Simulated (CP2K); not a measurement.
# CH3F (fluoromethane) at PM6

What is the vertical singlet–triplet gap of CH3F (fluoromethane) at PM6? 

The calculation is run with CP2K 2026.2.

8 further runs of the same task are left out: 6 that didn't finish, 2 set aside as unsound or not needed.

**Experimental background.**

NIST CCCBDB quotes, for the gas: dipole moment 1.85 D.

The results are compared with them further down.

### 1 Starting point

CH3F has 5 atoms, charge 0, and is taken as a singlet. SMILES: `CF`. The shape is that of a PBE0-D4/def2-TZVP optimisation.

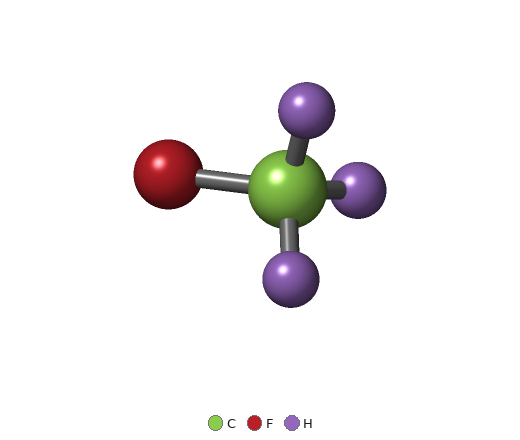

The structure, seen from a chosen angle (carbon green, fluorine red, hydrogen purple).

### 2 The energy at PM6

qs.inp

```
&GLOBAL
    PROJECT_NAME qs
    RUN_TYPE ENERGY
    PRINT_LEVEL MEDIUM
&END GLOBAL
&FORCE_EVAL
    METHOD QUICKSTEP
    &DFT
        &QS
            METHOD PM6
            EPS_DEFAULT 1.0E-10
            &SE
                &COULOMB
                    CUTOFF [angstrom] 50
                    RC_RANGE [angstrom] 0
                &END COULOMB
                &EXCHANGE
                    CUTOFF [angstrom] 50
                    RC_RANGE [angstrom] 0
                &END EXCHANGE
            &END SE
        &END QS
        # cluster boundary conditions
        &POISSON
            PERIODIC NONE
            POISSON_SOLVER ANALYTIC
        &END POISSON
        # SCF settings
        &SCF
            SCF_GUESS ATOMIC
            EPS_SCF 1.0E-07
            MAX_SCF 80
            ADDED_MOS 2
            &DIAGONALIZATION
                ALGORITHM STANDARD
            &END DIAGONALIZATION
            &MIXING
                METHOD DIRECT_P_MIXING
                ALPHA 0.4
            &END MIXING
        &END SCF
        # extra output
        &PRINT
            &MOMENTS
                PERIODIC F
                REFERENCE COM
                MAX_MOMENT 1
            &END MOMENTS
            &MO ON
                ENERGIES T
                OCCUPATION_NUMBERS T
                NDIGITS 6
                &EACH
                    QS_SCF 0
                &END EACH
                ADD_LAST NUMERIC
            &END MO
            &HIRSHFELD OFF
            &END HIRSHFELD
        &END PRINT
    &END DFT
    # atoms, cell and kinds
    &SUBSYS
        &CELL
            ABC 12 11.5 11.8
            PERIODIC NONE
        &END CELL
        &COORD
            C     -0.050700     0.032900     0.007800
            F      1.094100    -0.710500    -0.168600
            H     -0.918700    -0.626900    -0.058000
            H     -0.104800     0.796000    -0.772000
            H     -0.019800     0.508500     0.990700
        &END COORD
        &TOPOLOGY
            &CENTER_COORDINATES
            &END CENTER_COORDINATES
        &END TOPOLOGY
    &END SUBSYS
&END FORCE_EVAL
```

Started as:

```sh
$ OMP_NUM_THREADS=1 cp2k.psmp qs.inp > qs.out
```

Standard output:

```text
CP2K| version string:                                       CP2K version 2026.2
[...]
 GLOBAL| Method name                                                        CP2K
[...]
 GLOBAL| Run type                                                         ENERGY
[...]
                             - Atoms:                                          5
[...]
                             - Spherical basis functions:                     11
[...]
 Number of electrons:                                                         14
[...]
     1 P_Mix/Diag. 0.40E+00    0.0     0.74795894       -20.4511673460 -2.05E+01
[...]
    18 DIIS/Diag.  0.17E-07    0.0     0.00000008       -23.3146885772 -7.11E-15
  *** SCF run converged in    18 steps ***
  Core-core repulsion energy [eV]:                            517.16080986860902
  Core Hamiltonian energy [eV]:                             -1047.80641748544122
  Two-electron integral energy [eV]:                         -207.55866550912617
  Electronic energy [eV]:                                   -1151.58575024000424
  Total energy [eV]:                                         -634.42494037139522
  Atomic reference energy [eV]:                               632.10774619073686
  Heat of formation [kcal/mol]:                               -53.43577147257442
[...]
 SE_DIPOLE| Moment [Debye]          1.39196893      -0.90406505      -0.21445617
 SE_DIPOLE| Derivative [a.u.]       0.00000000       0.00000000       0.00000000
 ENERGY| Total FORCE_EVAL ( QS ) energy [hartree]            -23.314688577241807
[...]
```

It took 0.26 s on 1 thread of Arm Neoverse V1, shared host.

### 3 The triplet

gas.inp

```
&global
    project gas
    run_type ENERGY
    print_level MEDIUM
&end global

&force_eval
    method Quickstep
    &dft
        multiplicity 3
        lsd T
        &qs
            method PM6
            eps_default 1.0E-10
            &se
                &coulomb
                    cutoff [angstrom] 50
                    rc_range [angstrom] 0
                &end coulomb
                &exchange
                    cutoff [angstrom] 50
                    rc_range [angstrom] 0
                &end exchange
            &end se
        &end qs
        &poisson
            periodic NONE
            poisson_solver ANALYTIC
        &end poisson
        &scf
            scf_guess ATOMIC
            eps_scf 1.0E-07
            max_scf 40
            &ot
                minimizer CG
                preconditioner FULL_SINGLE_INVERSE
            &end ot
            &outer_scf
                eps_scf 1.0E-07
                max_scf 10
            &end outer_scf
        &end scf
        &print
            &moments
                periodic F
                reference COM
                max_moment 1
            &end moments
            &mo_cubes
                nlumo 3
                nhomo -1
                write_cube F
            &end mo_cubes
            &hirshfeld OFF
            &end hirshfeld
        &end print
    &end dft
    &subsys
        &cell
            abc 12 11.5 11.8
            periodic NONE
        &end cell
        &coord
            C     -0.050700     0.032900     0.007800
            F      1.094100    -0.710500    -0.168600
            H     -0.918700    -0.626900    -0.058000
            H     -0.104800     0.796000    -0.772000
            H     -0.019800     0.508500     0.990700
        &end coord
        &topology
            &center_coordinates
            &end center_coordinates
        &end topology
    &end subsys
&end force_eval
```

Started as:

```sh
$ OMP_NUM_THREADS=1 cp2k.psmp -i gas.inp -o gas.out
```

Standard output:

```text
CP2K| version string:                                       CP2K version 2026.2
[...]
 GLOBAL| Method name                                                        CP2K
[...]
 GLOBAL| Run type                                                         ENERGY
[...]
                             - Atoms:                                          5
[...]
                             - Spherical basis functions:                     11
[...]
 Number of electrons:                                                          8
[...]
     1 OT CG       0.80E-01    0.0     0.30821014       -20.7419134109 -2.07E+01
[...]
    27 OT CG       0.70E+00    0.0     0.00000008       -23.0650935213 -7.60E-13
  *** SCF run converged in    27 steps ***
  Core-core repulsion energy [eV]:                            517.16080986860902
  Core Hamiltonian energy [eV]:                             -1038.94167826708986
  Two-electron integral energy [eV]:                         -211.70449019366004
  Electronic energy [eV]:                                   -1144.79392336391993
  Total energy [eV]:                                         -627.63311349531091
  Atomic reference energy [eV]:                               632.10774619073686
  Heat of formation [kcal/mol]:                               103.18748947857615
[...]
 SE_DIPOLE| Moment [Debye]          1.52270025      -0.56558379      -0.12940628
 SE_DIPOLE| Derivative [a.u.]       0.00000000       0.00000000       0.00000000
 *** WARNING in qs_scf_post_se.F:140 :: Printing of MO cube files not ***
 *** implemented for Semi-Empirical method.                           ***
 ENERGY| Total FORCE_EVAL ( QS ) energy [hartree]            -23.065093521294372
[...]
```

Run time: 2 s. Hardware: 1 thread of Arm Neoverse V1, shared host.

### 4 Summary of results

Level: PM6.

| quantity | value |
| --- | --- |
| singlet: total energy | -23.31469 Eh |
| singlet: dipole moment | 1.67 D |
| singlet: HOMO energy | -13.29 eV |
| singlet: LUMO energy | 3.14 eV |
| singlet: HOMO–LUMO gap | 16.43 eV |
| singlet: heat of formation | -53.4 kcal/mol |
| triplet: total energy | -23.06509 Eh |
| triplet: dipole moment | 1.63 D |
| triplet: heat of formation | 103.2 kcal/mol |
| vertical energy of the triplet above the singlet | 6.792 eV |

In words: At this shape the triplet lies 6.79 eV (157 kcal/mol) above the singlet. Experiment gives 1.85 D for the dipole moment (NIST CCCBDB), so the computed value is 0.18 D (10 %) too low.
